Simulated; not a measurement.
# Geometry relaxation of CH$_{6}$O$_{2}$Si (part 1 of 2)

CH$_{6}$O$_{2}$Si, SMILES [SiH4].OC=O, computed with RKS PBE-D4/def2-SVP.

Figures and captions count atoms from 1; the log counts them from 0 in places.

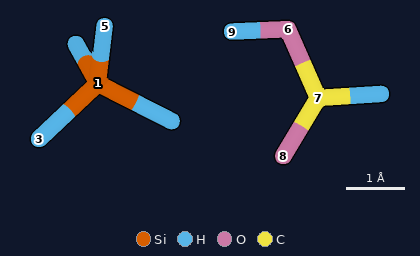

The structure as given in the input (stick view, seen at a tilt; atoms are numbered from 1 in the order of the input). Bond lengths as drawn: C–H 1.10 Å, C–O 1.19 to 1.32 Å, H–O 0.98 Å and H–Si 1.46 to 1.47 Å.

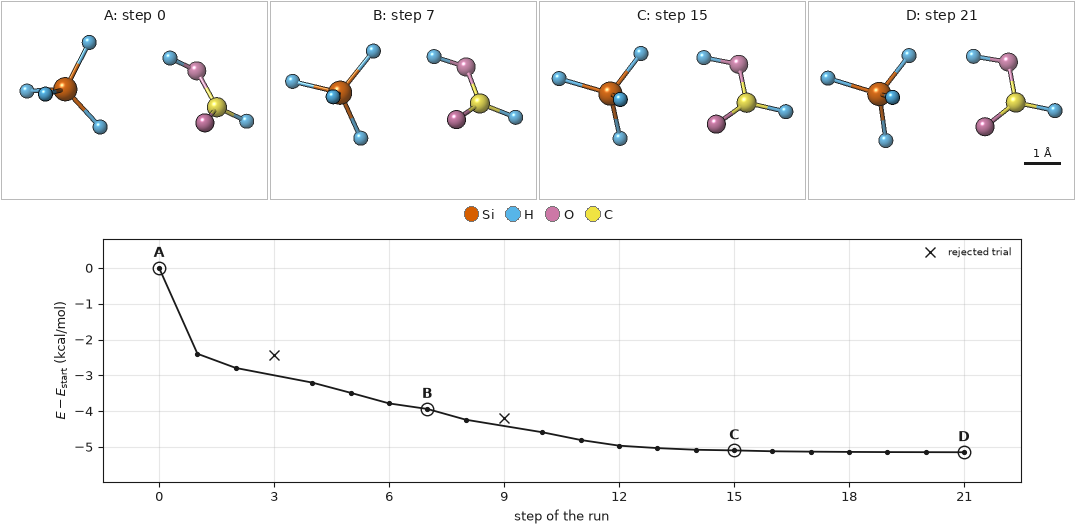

Frames of the relaxation (ball-and-stick view, seen at a tilt) above the curves, on which the letters mark them (the first geometry is step 0 here and step 1 in the log).

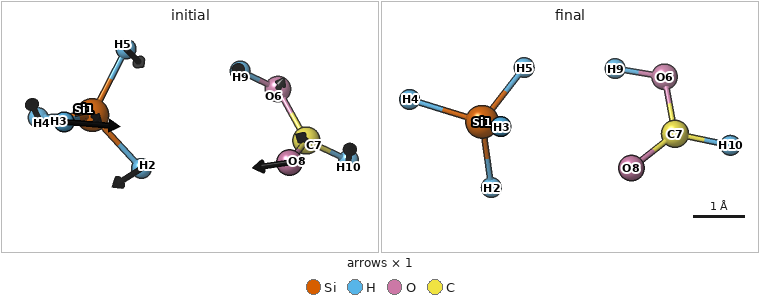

Before (left) and after (right) the relaxation, at one scale (ball-and-stick view, seen at a tilt). The black arrows give the displacements, at true length. The largest move after the best rigid fit is that of H3, 1.12 Å. By element the largest moves are H 1.12 Å, O 0.83 Å, C 0.33 Å, Si 0.25 Å. Among the contacts that change: Si1–H4 1.461 → 1.506 Å, Si1–H5 1.471 → 1.513 Å, Si1–H2 1.461 → 1.498 Å, O6–C7 1.319 → 1.342 Å. Among the angles that change: C7–O6–H9 110.9° → 106.5°, H4–Si1–H5 108.3° → 106.2°. Over 21 geometry steps the energy falls by 5.15 kcal/mol. The largest force component goes from 1.6 to 0.027 eV/Å. The line search rejected the trial steps at points 3, 9 (counted from 0) and went back. (Atoms are counted from 1 in the order of the input.)

These pictures come from the run below.

## Input file
```yaml
crystal:
  periodic: [false, false, false]
  atoms:
    - {symbol: Si, position_ang: [-0.027700, -0.089000, -2.003900]}
    - {symbol: H, position_ang: [-0.247500, -1.032300, -0.910100]}
    - {symbol: H, position_ang: [-1.263500, 0.145100, -2.742100]}
    - {symbol: H, position_ang: [1.001900, -0.606900, -2.901000]}
    - {symbol: H, position_ang: [0.444400, 1.188700, -1.448700]}
    - {symbol: O, position_ang: [0.822000, 0.513800, 1.740600]}
    - {symbol: C, position_ang: [-0.171000, -0.158400, 2.291100]}
    - {symbol: O, position_ang: [-1.271100, -0.266500, 1.840100]}
    - {symbol: H, position_ang: [0.544000, 0.913900, 0.894100]}
    - {symbol: H, position_ang: [0.168700, -0.608400, 3.239800]}
basis:
  gaussian: {orbitals: def2-SVP}
hamiltonian: {xc: pbe, dispersion: d4}
relax: {f_tol: 0.03, max_steps: 250}
```

Launched with:
```bash
dft run in.yaml --threads 4 --pin off --events-out ev --progress --plain --max-ram 9574MiB
```

## The program's output
```
Functional definition: PBE
  name "PBE"
  cite "Perdew, Burke & Ernzerhof, Phys. Rev. Lett. 77, 3865 (1996) doi:10.1103/PhysRevLett.77.3865"
  parent pbe
  parameter kappa = 0.804
  parameter beta = 0.06672455060314922
  exchange = pbe_x(kappa = kappa, mu = beta*pi^2/3)
  correlation = pbe_c(beta = beta)
988 factors; their error is unknown
mean field evaluation 1: about -13084.2375 eV, gradient 5.3e1 eV
mean field evaluation 2: about -13071.5459 eV, gradient 9.8e1 eV
mean field evaluation 4: about -13089.5484 eV, gradient 8.1e0 eV
mean field evaluation 8: about -13089.6094 eV, gradient 1.4e-1 eV
mean field -13089.60939078 eV, -481.0342726554 hartree, gradient 5.2e-5 eV, S^2 0.000000; 0 other end points of the search recorded, 0 dependent functions left out
the calculation of the forces begins
reference -13089.60942489 eV, -481.0342739088 hartree; 21, 21 occupied and 69, 69 virtual orbitals, 988 factors
relax step   1: F+E_penalty+E_count = -13089.73381404 eV  Δ(F+E_penalty+E_count) = +0.000e0 eV  max|allowed force component| = 1.571e0 eV/Å  Δτ_max = 0.0000 Å  (24 SCF iters, accepted)
these checks for a lower state are left out or cut short: starts, cluster_reference, orbital_swaps, neighbouring_geometries, increment
988 factors; their error is unknown
mean field evaluation 16: about -13089.7203 eV, gradient 3.6e0 eV
mean field -13089.70636857 eV, -481.0378365231 hartree, gradient 2.2e-5 eV, S^2 0.000000; 0 other end points of the search recorded, 0 dependent functions left out
[... from here on the field's lines of each further geometry are left out, up to the last ...]
relax step   2: F+E_penalty+E_count = -13089.83777332 eV  Δ(F+E_penalty+E_count) = -1.040e-1 eV  max|allowed force component| = 6.375e-1 eV/Å  Δτ_max = 0.1320 Å  (28 SCF iters, accepted)
relax step   3: F+E_penalty+E_count = -13089.85494622 eV  Δ(F+E_penalty+E_count) = -1.717e-2 eV  max|allowed force component| = 4.153e-1 eV/Å  Δτ_max = 0.1453 Å  (29 SCF iters, accepted)
relax step   4: F+E_penalty+E_count = -13089.83922569 eV  Δ(F+E_penalty+E_count) = +1.572e-2 eV  max|allowed force component| = 7.885e-1 eV/Å  Δτ_max = 0.1807 Å  (28 SCF iters, rejected (line search))
relax step   5: F+E_penalty+E_count = -13089.87274473 eV  Δ(F+E_penalty+E_count) = -1.780e-2 eV  max|allowed force component| = 2.327e-1 eV/Å  Δτ_max = 0.0904 Å  (29 SCF iters, accepted)
relax step   6: F+E_penalty+E_count = -13089.88510655 eV  Δ(F+E_penalty+E_count) = -1.236e-2 eV  max|allowed force component| = 1.396e-1 eV/Å  Δτ_max = 0.1000 Å  (29 SCF iters, accepted)
relax step   7: F+E_penalty+E_count = -13089.89791831 eV  Δ(F+E_penalty+E_count) = -1.281e-2 eV  max|allowed force component| = 2.399e-1 eV/Å  Δτ_max = 0.1463 Å  (29 SCF iters, accepted)
relax step   8: F+E_penalty+E_count = -13089.90464707 eV  Δ(F+E_penalty+E_count) = -6.729e-3 eV  max|allowed force component| = 3.958e-1 eV/Å  Δτ_max = 0.1425 Å  (29 SCF iters, accepted)
relax step   9: F+E_penalty+E_count = -13089.91765109 eV  Δ(F+E_penalty+E_count) = -1.300e-2 eV  max|allowed force component| = 2.380e-1 eV/Å  Δτ_max = 0.0908 Å  (28 SCF iters, accepted)
relax step  10: F+E_penalty+E_count = -13089.91524841 eV  Δ(F+E_penalty+E_count) = +2.403e-3 eV  max|allowed force component| = 8.886e-1 eV/Å  Δτ_max = 0.1951 Å  (29 SCF iters, rejected (line search))
relax step  11: F+E_penalty+E_count = -13089.93288032 eV  Δ(F+E_penalty+E_count) = -1.523e-2 eV  max|allowed force component| = 1.667e-1 eV/Å  Δτ_max = 0.0976 Å  (26 SCF iters, accepted)
relax step  12: F+E_penalty+E_count = -13089.94225462 eV  Δ(F+E_penalty+E_count) = -9.374e-3 eV  max|allowed force component| = 1.228e-1 eV/Å  Δτ_max = 0.0966 Å  (27 SCF iters, accepted)
relax step  13: F+E_penalty+E_count = -13089.94912268 eV  Δ(F+E_penalty+E_count) = -6.868e-3 eV  max|allowed force component| = 1.866e-1 eV/Å  Δτ_max = 0.1476 Å  (28 SCF iters, accepted)
relax step  14: F+E_penalty+E_count = -13089.95205200 eV  Δ(F+E_penalty+E_count) = -2.929e-3 eV  max|allowed force component| = 1.568e-1 eV/Å  Δτ_max = 0.0602 Å  (28 SCF iters, accepted)
relax step  15: F+E_penalty+E_count = -13089.95407757 eV  Δ(F+E_penalty+E_count) = -2.026e-3 eV  max|allowed force component| = 1.511e-1 eV/Å  Δτ_max = 0.0516 Å  (28 SCF iters, accepted)
relax step  16: F+E_penalty+E_count = -13089.95484239 eV  Δ(F+E_penalty+E_count) = -7.648e-4 eV  max|allowed force component| = 1.175e-1 eV/Å  Δτ_max = 0.0422 Å  (28 SCF iters, accepted)
relax step  17: F+E_penalty+E_count = -13089.95589623 eV  Δ(F+E_penalty+E_count) = -1.054e-3 eV  max|allowed force component| = 6.529e-2 eV/Å  Δτ_max = 0.0170 Å  (29 SCF iters, accepted)
relax step  18: F+E_penalty+E_count = -13089.95635827 eV  Δ(F+E_penalty+E_count) = -4.620e-4 eV  max|allowed force component| = 5.924e-2 eV/Å  Δτ_max = 0.0268 Å  (28 SCF iters, accepted)
relax step  19: F+E_penalty+E_count = -13089.95668037 eV  Δ(F+E_penalty+E_count) = -3.221e-4 eV  max|allowed force component| = 2.696e-2 eV/Å  Δτ_max = 0.0227 Å  (29 SCF iters, accepted)
relax step  20: F+E_penalty+E_count = -13089.95688053 eV  Δ(F+E_penalty+E_count) = -2.002e-4 eV  max|allowed force component| = 4.270e-2 eV/Å  Δτ_max = 0.0352 Å  (28 SCF iters, accepted)
relax step  21: F+E_penalty+E_count = -13089.95697795 eV  Δ(F+E_penalty+E_count) = -9.742e-5 eV  max|allowed force component| = 3.371e-2 eV/Å  Δτ_max = 0.0163 Å  (29 SCF iters, accepted)
the calculation of the forces begins
reference -13089.81502240 eV, -481.0418294779 hartree; 21, 21 occupied and 69, 69 virtual orbitals, 988 factors
relax step  22: F+E_penalty+E_count = -13089.95706758 eV  Δ(F+E_penalty+E_count) = -8.963e-5 eV  max|allowed force component| = 2.731e-2 eV/Å  Δτ_max = 0.0310 Å  (28 SCF iters, accepted)
988 factors; their error is unknown
mean field -13089.81499005 eV, -481.0418282891 hartree, gradient 1.8e-5 eV, S^2 0.000000; 1 other end points of the search recorded, 0 dependent functions left out
the calculation of the forces begins
reference -13089.81502240 eV, -481.0418294779 hartree; 21, 21 occupied and 69, 69 virtual orbitals, 988 factors
Total energy: -13089.95709993 eV, -481.0470507308 hartree
Atom 0 at    -0.003711    -0.222338    -1.786133 Å, force    -0.006813    -0.000080    -0.006108 eV/Å
Atom 1 at     0.172092    -1.650995    -1.371711 Å, force    -0.000471     0.010220     0.001094 eV/Å
Atom 2 at    -1.420926     0.242004    -1.649044 Å, force     0.010559    -0.002492     0.001309 eV/Å
Atom 3 at     0.441340    -0.058524    -3.215605 Å, force     0.000467    -0.000994     0.004480 eV/Å
Atom 4 at     0.902746     0.662092    -0.958382 Å, force    -0.005314    -0.007441    -0.000534 eV/Å
Atom 5 at     0.768791     0.791753     1.831356 Å, force    -0.015229    -0.008412    -0.009092 eV/Å
Atom 6 at    -0.308193     0.014909     2.023333 Å, force    -0.023850     0.008449    -0.010829 eV/Å
Atom 7 at    -0.935194    -0.556109     1.154654 Å, force     0.027308     0.013999     0.015988 eV/Å
Atom 8 at     0.935356     0.806004     0.855767 Å, force     0.006847    -0.002866     0.000860 eV/Å
Atom 9 at    -0.552102    -0.028795     3.115664 Å, force     0.006497    -0.010383     0.002831 eV/Å
Dipole moment:     0.154889     0.126096     0.083644 e Å
```

## Trajectory as extended XYZ (Å, eV, eV/Å), 21 of the 22 frames kept, from step=1 to step=22
```
10
Properties=species:S:1:pos:R:3:forces:R:3 step=1 energy=-13089.73381
Si   -0.0277   -0.0890   -2.0039    0.0560   0.0192   0.0826
H    -0.2475   -1.0323   -0.9101   -0.1459  -0.4941   0.5470
H    -1.2635    0.1451   -2.7421   -0.7012   0.1270  -0.3913
H     1.0019   -0.6069   -2.9010    0.5634  -0.2753  -0.4978
H     0.4444    1.1887   -1.4487    0.2086   0.6001   0.3079
O     0.8220    0.5138    1.7406    1.4954   0.5301  -0.0488
C    -0.1710   -0.1584    2.2911    0.1965  -0.1056   0.3434
O    -1.2711   -0.2665    1.8401   -1.5706  -0.2134  -0.6091
H     0.5440    0.9139    0.8941   -0.3336   0.0391  -0.2500
H     0.1687   -0.6084    3.2398    0.2314  -0.2270   0.5162
10
Properties=species:S:1:pos:R:3:forces:R:3 step=2 energy=-13089.83777
Si   -0.0298   -0.0909   -1.9100   -0.0214  -0.0737   0.0318
H    -0.2673   -1.0684   -0.8128   -0.0310  -0.1451   0.1026
H    -1.2909    0.1544   -2.6610   -0.1870   0.0592  -0.1054
H     1.0240   -0.6030   -2.8313    0.1604  -0.0448  -0.1309
H     0.4405    1.2025   -1.3175    0.0564   0.1626   0.1080
O     0.8454    0.5272    1.6615    0.6375   0.2291   0.0896
C    -0.1715   -0.1535    2.1949   -0.3048  -0.1766  -0.0416
O    -1.2719   -0.2794    1.7089   -0.1536   0.0149  -0.0682
H     0.5649    0.9196    0.8065   -0.2024  -0.0052  -0.1186
H     0.1568   -0.6084    3.1607    0.0459  -0.0206   0.1327
10
Properties=species:S:1:pos:R:3:forces:R:3 step=3 energy=-13089.85495
Si   -0.0519   -0.1238   -1.8808    0.0156  -0.0045   0.0626
H    -0.2984   -1.1890   -0.8453    0.0295   0.0745  -0.1407
H    -1.3162    0.1808   -2.6408    0.0859  -0.0218   0.0520
H     1.0415   -0.5551   -2.8283   -0.0986   0.0480   0.0683
H     0.4035    1.1487   -1.1877   -0.0415  -0.1247  -0.0383
O     0.8858    0.5654    1.6753    0.0415  -0.1207   0.0354
C    -0.1563   -0.1526    2.1406   -0.3878   0.3517   0.1380
O    -1.2425   -0.2604    1.6067    0.4153  -0.0678   0.0524
H     0.6198    0.9652    0.8137   -0.0726  -0.0603  -0.0204
H     0.1150   -0.5793    3.1465    0.0125  -0.0744  -0.2093
10
Properties=species:S:1:pos:R:3:forces:R:3 step=4 energy=-13089.83923 accepted=F
Si   -0.0684   -0.1571   -1.8595    0.0386  -0.0290   0.1182
H    -0.3205   -1.3376   -0.9358    0.0809   0.2926  -0.2548
H    -1.3291    0.2224   -2.6087    0.1956  -0.0589   0.1424
H     1.0408   -0.4868   -2.8463   -0.2185   0.0821   0.1948
H     0.3781    1.0558   -1.0348   -0.0907  -0.2926  -0.2077
O     0.9061    0.6257    1.6997   -0.4349  -0.0167   0.0975
C    -0.1689   -0.0714    2.1417   -0.1822  -0.6428  -0.6794
O    -1.2038   -0.2605    1.5173    0.7885   0.3910   0.5915
H     0.6771    0.9703    0.7982   -0.0073  -0.0763   0.1505
H     0.0888   -0.5608    3.1282   -0.1699   0.3506  -0.1529
10
Properties=species:S:1:pos:R:3:forces:R:3 step=5 energy=-13089.87275
Si   -0.0540   -0.1360   -1.8684    0.0160  -0.0013   0.0159
H    -0.2605   -1.2564   -0.8920    0.0189   0.0233  -0.0587
H    -1.3345    0.1865   -2.5856    0.0360  -0.0120   0.0230
H     1.0249   -0.4999   -2.8554   -0.0642   0.0344   0.0356
H     0.3946    1.1062   -1.1274   -0.0104  -0.0687  -0.0056
O     0.8939    0.5798    1.6900   -0.0100  -0.1037  -0.0482
C    -0.1687   -0.1193    2.1358   -0.1696   0.1864   0.0636
O    -1.2317   -0.2406    1.5637    0.2327  -0.0331   0.0090
H     0.6607    0.9289    0.7955   -0.0373  -0.0019   0.0371
H     0.0756   -0.5493    3.1437   -0.0121  -0.0233  -0.0717
```

Time and hardware: the run behind this (10 atoms in its input) took 18 s on 4 threads of Arm Neoverse V1. The host was shared with other jobs. The program was a development build.
